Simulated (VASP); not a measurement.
# MnAs with PBE + D3(BJ) + U: from relaxation to properties, part 5 of 7

How well does PBE + D3(BJ) + U reproduce what experiment finds for MnAs? The cell is relaxed first, and properties follow on it. The start is a cell from a database of measured crystal structures.

VASP 6.6.1; PBE with D3(BJ), DFT+U (Mn d 3 eV), spin-polarised from a ferromagnetic start; plane waves and PAW (Mn_pv, As).

Still holding for the runs below: The magnetic state follows from one typed start and may not be the lowest. A U on the itinerant d states of such a compound is hard to justify; it moves the bands at the Fermi level and favours large moments.

So far, moment of the cell, from the last line of the log (μB): step 2 (relaxing cell and atoms (PBE + D3(BJ) + U)) 7.99; step 3 (second relaxation) 7.99. The relaxed cell has a = 3.762, c = 5.971 Å (conventional setting).

The database entry behind the starting cell differs from later determinations by our own check (0.1 to 0.3 % short, probably kX units), so it need not match the best structure at ambient conditions.

## (6) Density of states (PBE + D3(BJ) + U)

Here the states are counted by energy and projected on the atoms. The mesh is finer than in the run before.

INCAR reads:

```
SYSTEM = MnAs
PREC = Accurate
ENCUT = 400
EDIFF = 1E-06
NELM = 100
ISMEAR = -5
SIGMA = 0.05
LREAL = .FALSE.
ALGO = Normal
GGA = PE
IVDW = 12
NBANDS = 34
ISPIN = 2
MAGMOM = 4.131 4.131 -0.197 -0.197
LDAU = .TRUE.
LDAUTYPE = 2
LDAUL = 2 -1
LDAUU = 3 0
LDAUJ = 0 0
LDAUPRINT = 1
LASPH = .TRUE.
LMAXMIX = 4
LORBIT = 11
LWAVE = .FALSE.
LCHARG = .FALSE.
KPAR = 4
NEDOS = 2001
```

POSCAR reads:

```
MnAs
1.0
    3.7619062128      0.0000000000      0.0000000000
   -1.8809531064      3.2579063469      0.0000000000
    0.0000000000      0.0000000000      5.9710216440
Mn As
2 2
Direct
    0.0000000000      0.0000000000      0.0000000000
    0.0000000000      0.0000000000      0.5000000000
    0.3333333333      0.6666666667      0.2500000000
    0.6666666667      0.3333333333      0.7500000000
```

KPOINTS reads:

```
Automatic mesh
0
Gamma
9 9 5
0 0 0
```

Potentials, in the order of the species: Mn_pv and As (PBE family, release 64).

The run is started by

```bash
$ mpirun -np 4 vasp_std
```

What it wrote:

```text
[... set-up lines as in an earlier step ...]
 entering main loop
       N       E                     dE             d eps       ncg     rms          rms(c)
DAV:   1     0.304637860182E+03    0.30464E+03   -0.16477E+04  5288   0.920E+02
DAV:   2    -0.781509487307E+01   -0.31245E+03   -0.29472E+03  5096   0.295E+02
DAV:   3    -0.255621289437E+02   -0.17747E+02   -0.17422E+02  5818   0.795E+01
DAV:   4    -0.258270110057E+02   -0.26488E+00   -0.26488E+00  5388   0.964E+00
DAV:   5    -0.258304072178E+02   -0.33962E-02   -0.33980E-02  5614   0.115E+00    0.151E+01
DAV:   6    -0.255186655014E+02    0.31174E+00   -0.15292E+01  5376   0.427E+01    0.191E+01
DAV:   7    -0.248540052078E+02    0.66466E+00   -0.35106E+00  5358   0.197E+01    0.733E+00
DAV:   8    -0.249065702893E+02   -0.52565E-01   -0.22879E-01  5444   0.347E+00    0.411E+00
DAV:   9    -0.248871628035E+02    0.19407E-01   -0.56262E-02  5146   0.182E+00    0.131E+00
DAV:  10    -0.249055268724E+02   -0.18364E-01   -0.20768E-02  5234   0.133E+00    0.222E-01
DAV:  11    -0.249062432040E+02   -0.71633E-03   -0.17471E-03  5342   0.258E-01    0.122E-01
DAV:  12    -0.249062629510E+02   -0.19747E-04   -0.96821E-05  5384   0.783E-02    0.549E-02
DAV:  13    -0.249062398222E+02    0.23129E-04   -0.62709E-05  5342   0.476E-02    0.330E-02
DAV:  14    -0.249062386577E+02    0.11645E-05   -0.91331E-06  5344   0.228E-02    0.157E-02
DAV:  15    -0.249062358726E+02    0.27851E-05   -0.36538E-06  5002   0.150E-02    0.919E-03
DAV:  16    -0.249062376181E+02   -0.17455E-05   -0.16114E-06  3620   0.103E-02    0.149E-03
DAV:  17    -0.249062374776E+02    0.14046E-06   -0.74023E-08  2588   0.166E-03
   1 F= -.26279186E+02 E0= -.26279186E+02  d E =0.000000E+00  mag=     7.9752
 -----------------------------------------------------------------------------
|                                                                             |
|           W    W    AA    RRRRR   N    N  II  N    N   GGGG   !!!           |
|           W    W   A  A   R    R  NN   N  II  NN   N  G    G  !!!           |
|           W    W  A    A  R    R  N N  N  II  N N  N  G       !!!           |
|           W WW W  AAAAAA  RRRRR   N  N N  II  N  N N  G  GGG   !            |
|           WW  WW  A    A  R   R   N   NN  II  N   NN  G    G                |
|           W    W  A    A  R    R  N    N  II  N    N   GGGG   !!!           |
|                                                                             |
|     Tetrahedron method does not include variations of the Fermi             |
|     occupations, so forces and stress will be inaccurate. We suggest        |
|     using a different smearing scheme ISMEAR = 1 or 2 for metals in         |
|     relaxations.                                                            |
|                                                                             |
 -----------------------------------------------------------------------------
```

Wall time 40 s (4 MPI ranks of Intel Xeon Platinum 8259CL at 2.50GHz (Skylake/Cascade Lake), shared host); peak memory 1 GiB.

From OUTCAR (step 6):

```text
   k-points           NKPTS =     36   k-points in BZ     NKDIM =     36   number of bands    NBANDS=     34

   NELECT =      36.0000    total number of electrons

atom =   1  type =  1  l = 2

 onsite density matrix

spin component  1

  0.9052  0.0000  0.0000  0.0210 -0.0000
  0.0000  0.8855 -0.0000 -0.0000  0.0210
  0.0000 -0.0000  0.9192  0.0000 -0.0000
  0.0210 -0.0000  0.0000  0.8855 -0.0000
 -0.0000  0.0210 -0.0000 -0.0000  0.9052

spin component  2

  0.0757 -0.0000 -0.0000 -0.0639  0.0000
 -0.0000  0.1194  0.0000  0.0000 -0.0639
 -0.0000  0.0000  0.0539 -0.0000 -0.0000
 -0.0639  0.0000 -0.0000  0.1194  0.0000
  0.0000 -0.0639 -0.0000  0.0000  0.0757

 occupancies and eigenvectors

  o =  0.0301  v =  0.0000  0.0000  0.0000  0.0000  0.0000  0.0001 -0.5814 -0.0000  0.0001 -0.8136      0.0000  0.0000  0.0000  0.0000  0.0000  0.0000  0.0000  0.0000  0.0000  0.0000
  o =  0.0301  v =  0.0000  0.0000  0.0000  0.0000  0.0000  0.8136  0.0001  0.0000  0.5814  0.0001      0.0000  0.0000  0.0000  0.0000  0.0000  0.0000  0.0000  0.0000  0.0000  0.0000
  o =  0.0539  v =  0.0000  0.0000  0.0000  0.0000  0.0000 -0.0000 -0.0000  1.0000 -0.0000 -0.0000      0.0000  0.0000  0.0000  0.0000  0.0000  0.0000  0.0000  0.0000  0.0000  0.0000
  o =  0.1651  v =  0.0000  0.0000  0.0000  0.0000  0.0000  0.0000  0.8136  0.0000 -0.0000 -0.5814      0.0000  0.0000  0.0000  0.0000  0.0000  0.0000  0.0000  0.0000  0.0000  0.0000
  o =  0.1651  v =  0.0000  0.0000  0.0000  0.0000  0.0000 -0.5814  0.0000  0.0000  0.8136 -0.0000      0.0000  0.0000  0.0000  0.0000  0.0000  0.0000  0.0000  0.0000  0.0000  0.0000
  o =  0.8721  v =  0.0000  0.8439 -0.0000 -0.0000 -0.5364  0.0000  0.0000  0.0000  0.0000  0.0000      0.0000  0.0000  0.0000  0.0000  0.0000  0.0000  0.0000  0.0000  0.0000  0.0000
  o =  0.8721  v =  0.5364 -0.0000  0.0000 -0.8439  0.0000  0.0000  0.0000  0.0000  0.0000  0.0000      0.0000  0.0000  0.0000  0.0000  0.0000  0.0000  0.0000  0.0000  0.0000  0.0000
  o =  0.9186  v =  0.0000 -0.5364 -0.0000  0.0000 -0.8439  0.0000  0.0000  0.0000  0.0000  0.0000      0.0000  0.0000  0.0000  0.0000  0.0000  0.0000  0.0000  0.0000  0.0000  0.0000
  o =  0.9186  v =  0.8439  0.0000  0.0000  0.5364  0.0000  0.0000  0.0000  0.0000  0.0000  0.0000      0.0000  0.0000  0.0000  0.0000  0.0000  0.0000  0.0000  0.0000  0.0000  0.0000
  o =  0.9192  v = -0.0000  0.0000 -1.0000 -0.0000  0.0000  0.0000  0.0000  0.0000  0.0000  0.0000      0.0000  0.0000  0.0000  0.0000  0.0000  0.0000  0.0000  0.0000  0.0000  0.0000

atom =   2  type =  1  l = 2

 onsite density matrix

spin component  1

  0.9052  0.0000  0.0000 -0.0210 -0.0000
  0.0000  0.8855  0.0000 -0.0000 -0.0210
  0.0000  0.0000  0.9192  0.0000 -0.0000
 -0.0210 -0.0000  0.0000  0.8855 -0.0000
 -0.0000 -0.0210 -0.0000 -0.0000  0.9052

spin component  2

  0.0757 -0.0000 -0.0000  0.0639  0.0000
 -0.0000  0.1194 -0.0000  0.0000  0.0639
 -0.0000 -0.0000  0.0539  0.0000 -0.0000
  0.0639  0.0000  0.0000  0.1194 -0.0000
  0.0000  0.0639 -0.0000 -0.0000  0.0757

 occupancies and eigenvectors

  o =  0.0301  v =  0.0000  0.0000  0.0000  0.0000  0.0000  0.0001  0.5814 -0.0000 -0.0001 -0.8136      0.0000  0.0000  0.0000  0.0000  0.0000  0.0000  0.0000  0.0000  0.0000  0.0000
  o =  0.0301  v =  0.0000  0.0000  0.0000  0.0000  0.0000  0.8136 -0.0001  0.0000 -0.5814  0.0001      0.0000  0.0000  0.0000  0.0000  0.0000  0.0000  0.0000  0.0000  0.0000  0.0000
  o =  0.0539  v =  0.0000  0.0000  0.0000  0.0000  0.0000 -0.0000  0.0000  1.0000  0.0000 -0.0000      0.0000  0.0000  0.0000  0.0000  0.0000  0.0000  0.0000  0.0000  0.0000  0.0000
  o =  0.1651  v =  0.0000  0.0000  0.0000  0.0000  0.0000  0.0000 -0.8136  0.0000  0.0000 -0.5814      0.0000  0.0000  0.0000  0.0000  0.0000  0.0000  0.0000  0.0000  0.0000  0.0000
  o =  0.1651  v =  0.0000  0.0000  0.0000  0.0000  0.0000 -0.5814 -0.0000  0.0000 -0.8136 -0.0000      0.0000  0.0000  0.0000  0.0000  0.0000  0.0000  0.0000  0.0000  0.0000  0.0000
  o =  0.8721  v =  0.0000 -0.8439 -0.0000  0.0000 -0.5364  0.0000  0.0000  0.0000  0.0000  0.0000      0.0000  0.0000  0.0000  0.0000  0.0000  0.0000  0.0000  0.0000  0.0000  0.0000
  o =  0.8721  v =  0.5364  0.0000  0.0000  0.8439  0.0000  0.0000  0.0000  0.0000  0.0000  0.0000      0.0000  0.0000  0.0000  0.0000  0.0000  0.0000  0.0000  0.0000  0.0000  0.0000
  o =  0.9186  v =  0.0000  0.5364 -0.0000 -0.0000 -0.8439  0.0000  0.0000  0.0000  0.0000  0.0000      0.0000  0.0000  0.0000  0.0000  0.0000  0.0000  0.0000  0.0000  0.0000  0.0000
  o =  0.9186  v =  0.8439 -0.0000 -0.0000 -0.5364  0.0000  0.0000  0.0000  0.0000  0.0000  0.0000      0.0000  0.0000  0.0000  0.0000  0.0000  0.0000  0.0000  0.0000  0.0000  0.0000
  o =  0.9192  v = -0.0000 -0.0000 -1.0000  0.0000  0.0000  0.0000  0.0000  0.0000  0.0000  0.0000      0.0000  0.0000  0.0000  0.0000  0.0000  0.0000  0.0000  0.0000  0.0000  0.0000

 E-fermi :   6.3531

 spin component 1
 k-point     1 :       0.0000    0.0000    0.0000
  band No.  band energies     occupation
    ...
     15       1.8272      1.00000
     16       1.8272      1.00000
     17       2.4081      1.00000
     18       2.4081      1.00000
     19       3.4976      1.00000
     20       6.8484      0.36785
     21       6.8484      0.00000
     22       7.3910      0.00000
     23       8.2960      0.00000
     24       8.2960      0.00000
    ...

 k-point     2 :       0.1111   -0.0000    0.0000
  band No.  band energies     occupation
    ...
     16       1.8678      1.00000
     17       2.3610      1.00000
     18       2.4043      1.00000
     19       3.4883      1.00000
     20       5.7351      1.01539
     21       6.4792      0.41521
     22       7.3537     -0.04183
     23       7.5045      0.00000
     24       8.3465      0.00000
     25      10.7916      0.00000
    ...

 Edisp (eV)   -1.37295

  Total       0.09152     0.09152    -0.33988    -0.00000     0.00000     0.00000
  in kB       2.00372     2.00372    -7.44113    -0.00000     0.00000     0.00000
  external pressure =       -1.14 kB  Pullay stress =        0.00 kB

 POSITION                                       TOTAL-FORCE (eV/Angst)
 -----------------------------------------------------------------------------------
      0.00000      0.00000      0.00000         0.000000      0.000000     -0.000000
      0.00000      0.00000      2.98551        -0.000000      0.000000     -0.000000
     -0.00000      2.17194      1.49276        -0.000000     -0.000000      0.000000
      1.88095      1.08597      4.47827         0.000000      0.000000      0.000000
 -----------------------------------------------------------------------------------
    total drift:                               -0.000000      0.000000     -0.000000

  FREE ENERGIE OF THE ION-ELECTRON SYSTEM (eV)
  ---------------------------------------------------
  free  energy   TOTEN  =       -26.2791861372 eV

  energy  without entropy=      -26.2791861372  energy(sigma->0) =      -26.27918614

 magnetization (x)
# of ion       s       p       d       tot
------------------------------------------
    1        0.047   0.033   4.048   4.129
    2        0.047   0.033   4.048   4.129
    3        0.020  -0.229   0.009  -0.200
    4        0.020  -0.229   0.009  -0.200
--------------------------------------------------
tot          0.134  -0.392   8.115   7.857

[... 7 parts as in an earlier step ...]

[... 14 further parts left out ...]
```

With tetrahedra the forces and stress of a metal are not exact derivatives of the energy.

Numbers from this step:

```yaml
scf_cycles: 17
irreducible_k_points: 36
free_energy_toten: -26.28 eV
fermi_energy: 6.353 eV
pressure: -0.1145 GPa
moment_of_the_cell_from_the_last_line_of_the_log: 7.975 μB
dos_at_the_fermi_level: 0.9816 states/eV/cell
```

The density of states has structure finer than the step of the table below, so its rows give means over 1 eV, whole bins alone (the curve runs from -12.0 to 4.73 eV). Peaks (eV: height): total down 1.7: 5.91, 2.0: 6.71, 2.1: 6.92, 2.6: 8.51; total up -5.2: 7.72, -5.0: 8.52, -4.7: 7.84, -4.2: 9.04; Mn d up -5.2: 5.76, -5.0: 6.51, -4.7: 6.04, -4.2: 8.14; Mn d down 1.7: 4.54, 2.0: 5.27, 2.1: 5.70, 2.6: 7.15; As p up -5.2: 0.423, -5.0: 0.446, 0.4: 0.486, 1.0: 0.557.

States under -12.0 eV and over 4.7 eV are left out. Table of density of states by energy, zero at the Fermi level; means over each step; 7 of 8 lines; values in states/eV/cell:

| energy (eV) | total down | total up | Mn d up | Mn d down | As p up | As p down | As s up |
| --- | --- | --- | --- | --- | --- | --- | --- |
| -11 | 1.50 | 1.63 | 0.0712 | 0.0261 | 0.00390 | 0.00353 | 0.914 |
| -10 | 0 | 0.00217 | 1.6e-4 | 0 | 0 | 0 | 0.00127 |
| -9 | 0 | 0 | 0 | 0 | 0 | 0 | 0 |
| -8 | 0 | 0 | 0 | 0 | 0 | 0 | 0 |
| -7 | 0 | 0.0215 | 0.00662 | 0 | 0.00306 | 0 | 2.3e-4 |
| -6 | 0.0676 | 1.64 | 0.668 | 0.00254 | 0.220 | 0.0164 | 0.0137 |
| -5 | 1.14 | 4.67 | 3.50 | 0.0473 | 0.264 | 0.288 | 0.00919 |
| -4 | 0.819 | 4.22 | 3.55 | 0.0520 | 0.116 | 0.224 | 0.0144 |
| -3 | 1.33 | 1.32 | 0.666 | 0.136 | 0.172 | 0.398 | 0.0379 |
| -2 | 2.24 | 0.907 | 0.303 | 0.499 | 0.177 | 0.702 | 0.0422 |
| -1 | 0.428 | 0.964 | 0.230 | 0.108 | 0.249 | 0.133 | 0.0406 |
| 0 | 0.308 | 1.05 | 0.220 | 0.172 | 0.314 | 0.0201 | 0.0258 |
| 1 | 1.74 | 1.16 | 0.224 | 1.24 | 0.423 | 0.0272 | 0.0156 |
| 2 | 4.10 | 0.218 | 0.0419 | 3.22 | 0.0871 | 0.0873 | 8.6e-4 |
| 3 | 2.95 | 0.240 | 0.00999 | 2.23 | 0.0197 | 0.171 | 0.00977 |
| 4 | 1.24 | 0.644 | 0.0322 | 0.735 | 0.0553 | 0.169 | 0.0298 |

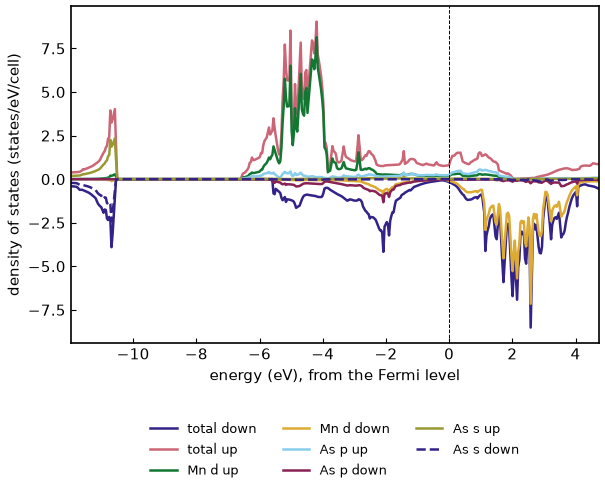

Density of states against energy. Down spins are drawn negative.

The finer mesh and the other smearing move the Fermi level by +0.09 eV from the 6×6×4 run, one measure of the sampling error in the zero of the bands above. Of the states within 0.3 eV of the Fermi level, the largest shares in the PAW spheres are Mn d 27 % and As p 26 %. The rest lies in smaller channels or between the spheres.

(Continued in part 6 of 7.)

[Lines on the potential files, build, host, timing and source positions are cut from VASP's logs without a mark.]

[Logs are printed without paths, hosts, clocks, repeated set-up lines and the standing remarks that a program may print on its own settings, such as how far it seeks lower states.]

[Hosts, paths, dates, database ids (printed as entryN), source tags and the programs' standing remarks are cut or masked in the printed files.]

[A measured line is paired with the nearest computed mode of its activity, which favours agreement.]

[In band tables of VASP the shares of atoms and orbitals are scaled to a sum of 1 inside the atoms' spheres.]
